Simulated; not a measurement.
**ZnSe: single-point calculation**

System: ZnSe (2 atoms in the cell).
Method: DFT PBE, scalar-relativistic, plane waves, PAW, no spin polarisation.

The structure derives from a Materials Project entry. Figures and captions count atoms from 1; the log counts them from 0 in places.

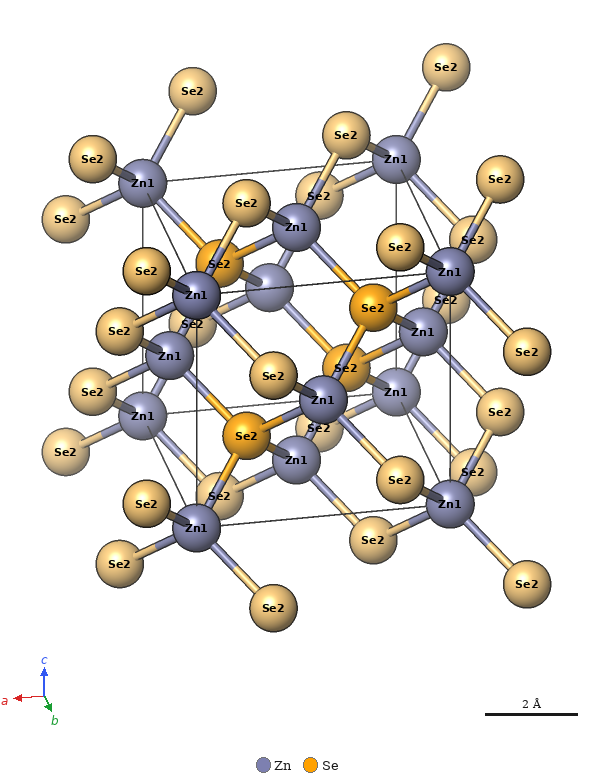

Fig. 1: The structure as given in the input (ball-and-stick view of the cell 4 times as large as that of the calculation, set on its symmetry axes, seen at an oblique angle; neighbours outside the cell are drawn fainter; atoms are numbered from 1 in the order of the input). Near neighbours in the crystal (not all of them lie inside the picture): Zn has 4 Se at 2.45 Å; Se has 4 Zn at 2.45 Å.

### Summary

| quantity | value |
| --- | --- |
| outcome | converged |
| space group (tolerance 0.01 Å) | F-43m (216) |
| electrons treated | 28 |
| free energy | −8789.5202 eV |
| Fermi energy | 7.452 eV |
| gap on the k-point mesh | 1.29 eV |
| pressure | 2.22 GPa |
| largest force (length of the vector) | under 0.001 eV/Å |
| hardware | 8 threads of Arm Neoverse V2, 24 GiB of memory available, shared host |
| wall time | 0.81 s (CPU time 1.9 s) |
| peak memory | 0.35 GiB |

### Input file
```yaml
crystal:
  lattice:
    - [0.0, 2.8324425407, 2.8324425407]
    - [2.8324425407, 0.0, 2.8324425407]
    - [2.8324425407, 2.8324425407, 0.0]
  atoms:
    - { symbol: Zn, position: [0.0, 0.0, 0.0] }
    - { symbol: Se, position: [0.75, 0.75, 0.75] }
basis:
  ecutwfc: 420
kpoints:
  mp_grid: { grid: [6, 6, 6] }
hamiltonian:
  xc: pbe
scf:
  occupations: { method: gaussian, width: 0.1 }
output:
  forces: true
  stress: true
  eigenvalues: true
```

Launch command:
```bash
dft run input.yaml --threads 8 --pin off --max-ram 16384MiB --backend cpu --events-out ev --progress --plain --runs-dir out
```

### Output
```
Engine: dft, aarch64-unknown-linux-gnu
Pseudopotentials: kind: paw
Pseudopotential: Zn, paw, valence charge 12, recommended cutoff 420 eV (normal), Zn.paw
Pseudopotential: Se, paw, valence charge 16, recommended cutoff 420 eV (normal), Se.paw
Functional definition: PBE
  parameter kappa = 0.804
  parameter beta = 0.06672455060314922
  exchange = pbe_x(kappa = kappa, mu = beta*pi^2/3)
  correlation = pbe_c(beta = beta)
Crystal: 2 atoms, lattice volume = 45.448 Å³
Basis set: ecut = 420 eV, 893 PW (Γ), exchange–correlation on 54×54×54 points (8 copies of the dense FFT grid, shifted against one another)
Bands: 18, of which v1, the nominal top of the filled ones, is band 14 counted from 1 (13 counted from 0)
Symmetry: 24 space group operations
Space group: F-43m (ITA 216), of the structure as read, at distance tolerance 3.6e-5 Å
k-points: 16 of 216 (time reversal used)
Non-local potential: Zn, projectors of the file, l = 0: 2, l = 1: 2, l = 2: 3, l = 3: 1
Non-local potential: Se, projectors of the file, l = 0: 2, l = 1: 2, l = 2: 3, l = 3: 1
PAW form: soft (Blöchl's): semilocal exchange-correlation on the pseudo side does not see the compensation charge
PAW one-centre angular grid: Zn, 590 points (default); XC on 64 Gauss nodes
PAW one-centre angular grid: Se, 590 points (default); XC on 64 Gauss nodes
Initial density: superposition of atomic densities (neutral atoms: chi_scale 0, normalization atom), corrected by the library's trained network
Initial wavefunctions: pseudopotential atomic-orbital guess
Functional: x = pbe(κ = 0.804, μ = 0.2195149727645171), c = pbe(β = 0.06672455060314922)
SCF iter   1: F=—  HF=-8789.520254 eV  |F-HF|=—  |Δ(HF+E_count)|=         —  Δρ=6.52e-4  dr2=2.63e-4  ethr=1.77e-3  ⟨swp⟩=5.2  Hψ=1439  notcnv=0
preconditioner: auto → none  [insulator: Δε(μ)=1.287 eV  Ē_g=11.925 eV  σ=0.100 eV  W_gap=1.00  n_scr=14 (ndim 8)  ℏωp=23.4 eV  f_vac=0.121  D(μ)=0.00/eV (n_scr^D=0)  ε∞_Penn≈4.8]
SCF iter   2: F=—  HF=-8789.520167 eV  |F-HF|=—  |Δ(HF+E_count)|=   8.67e-5  Δρ=3.20e-4  dr2=2.53e-5  ethr=9.40e-7  ⟨swp⟩=2.0  Hψ=640  notcnv=0
SCF iter   3: F=—  HF=-8789.520182 eV  |F-HF|=—  |Δ(HF+E_count)|=   1.53e-5  Δρ=1.44e-4  dr2=4.42e-6  ethr=9.04e-8  ⟨swp⟩=2.2  Hψ=481  notcnv=0
SCF iter   4: F=—  HF=-8789.520185 eV  |F-HF|=—  |Δ(HF+E_count)|=   2.24e-6  Δρ=6.66e-5  dr2=7.14e-7  ethr=1.58e-8  ⟨swp⟩=2.0  Hψ=416  notcnv=0
SCF iter   5: F=—  HF=-8789.520187 eV  |F-HF|=—  |Δ(HF+E_count)|=   2.78e-6  Δρ=1.97e-5  dr2=1.86e-7  ethr=2.55e-9  ⟨swp⟩=2.0  Hψ=512  notcnv=0
SCF iter   6: F=-8789.520188 eV  HF=-8789.520188 eV  |F-HF|=9.33e-9  |Δ(HF+E_count)|=   1.83e-7  Δρ=3.78e-6  dr2=4.49e-9  ethr=3.57e-10  ⟨swp⟩=5.7  Hψ=1345  notcnv=0
SCF 1 converged in 6 iterations: F = -8789.520188 eV  dr2 = 4.49e-9
  greatest PAW one-centre occupation: 1.000 electrons in one spin orbital (limit 2), on the Se atom at site 1 (counted from 0), in its partial waves of l = 2
SCF converged after 6 iterations
Free energy (F): -8789.520188 eV
Harris-Foulkes:  -8789.520188 eV  (|F-HF|=9.33e-9)
Internal energy: -8789.520188 eV  (E = F + TS)
E sigma→0 (E₀):  -8789.520188 eV
Fermi energy:    7.452004 eV
--- Per-component energies (eV) ---
  E_band       = -380.897535
  E_kinetic    = 250.209467
  E_local      = -4388.882431  (includes V_loc(G=0)·N_el)
  E_nonlocal   = 18.349250
  E_hartree    = 2033.920580
  E_xc         = -241.540262
  E_vxc        = -150.342045  (∫ρ·V_xc dr)
  E_paw        = -3739.329030  (= ΣΔE_a)
  E_vpaw       = -178.071314  (= ΣTr[D̂ρ^β])
  E_aug_tail   = -0.000894  (compensation charges beyond the density's cutoff)
  E_ewald      = -2722.246868
  E_smearing   = -0.000000  (= −TS)
  E_closure    = 0.000000  (closes the sum)
  Σ components = -8789.520188   (vs F -8789.520188, Δ=0.00e0)
--- Forces (eV/Å), atoms counted from 1 ---
  atom   1  Zn    -0.00000000     0.00000000     0.00000000
  atom   2  Se     0.00000000    -0.00000000     0.00000000
  max |Σ_I F_I| component: 1.85e-16 eV/Å
--- Stress (GPa, compression-positive) ---
        2.221881      -0.000000      -0.000000
       -0.000000       2.221881       0.000000
       -0.000000       0.000000       2.221881
  P = ⅓ Tr σ = 2.2219 GPa (22.219 kbar)
--- Band table (eV; the first three rows and the last of 16) ---
  k-point 0: bands = ["-40.0477", "-40.0477", "-40.0477", "-40.0432", "-40.0432", "-6.4695", "0.2545", "0.2545", "0.2545", "0.6268", "0.6268", "6.8016", "6.8016", "6.8016", "8.0940", "12.6094", "12.6094", "12.6094"]
  k-point 1: bands = ["-40.0477", "-40.0476", "-40.0476", "-40.0432", "-40.0432", "-6.2946", "0.2707", "0.2812", "0.2812", "0.6250", "0.6250", "4.8952", "6.5484", "6.5484", "9.3557", "12.6776", "13.0123", "13.0123"]
  k-point 2: bands = ["-40.0476", "-40.0475", "-40.0475", "-40.0432", "-40.0432", "-5.9019", "0.3261", "0.3261", "0.4249", "0.6333", "0.6333", "2.7403", "6.1197", "6.1197", "9.4847", "13.2844", "13.2844", "14.3743"]
  k-point 15: bands = ["-40.0477", "-40.0474", "-40.0473", "-40.0433", "-40.0431", "-5.4049", "0.3523", "0.4723", "0.5452", "0.6410", "0.8982", "2.0909", "4.1719", "4.2427", "11.2702", "11.6130", "15.0740", "15.4107"]
```

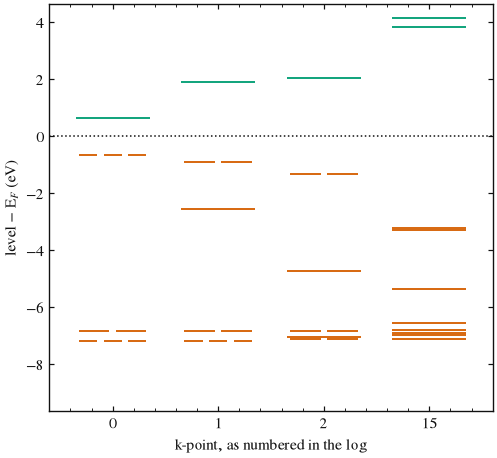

Fig. 2: Kohn–Sham levels near the Fermi level (dotted) at the few k-points that the log prints; levels within 0.02 eV of each other stand side by side. Among these points the highest filled and lowest empty levels are 1.29 eV apart, which is the gap on the mesh.
